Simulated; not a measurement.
# Phonon branches of YAs

YAs in the cubic space group Fm3̄m, with a = 5.748 Å. Frequencies computed with PBEsol by linear response on a 4 × 4 × 4 mesh of wavevectors, at the computed lattice constants. The density of states beside it is slightly smoothed.

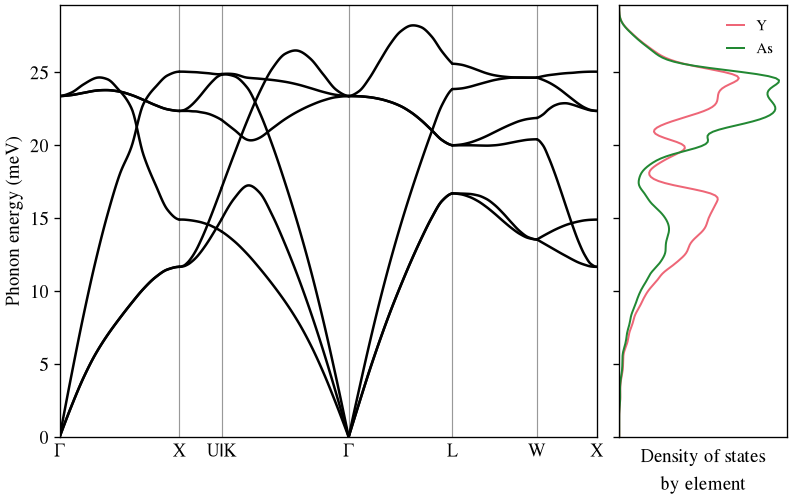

The primitive cell holds two atoms, which makes six branches: three acoustic ones and three optical ones. The highest frequency on these lines is 28.2 meV, between L and Γ, about 40 % of the way from L. The slopes of the acoustic branches next to Γ give speeds of sound towards X of 3.0 km/s for the two transverse waves and 6.0 km/s for the longitudinal one.

| point | frequencies (meV) |
| --- | --- |
| Γ | 0.0 (3×), 23.4 (3×) |
| X | 11.7 (2×), 14.9, 22.4 (2×), 25.0 |
| U, K | 14.1, 14.9, 17.1, 21.7, 24.8, 24.9 |
| L | 16.7 (2×), 20.0 (2×), 23.9, 25.6 |
| W | 13.5 (2×), 20.4, 21.9, 24.6 (2×) |

Run time: 4.3 min on 4 threads of Arm Neoverse V2, shared host (DFPT phonons, PBEsol, YAs, 2 atoms, k-mesh 12×12×12, cutoff 420 eV, q-mesh 4×4×4).
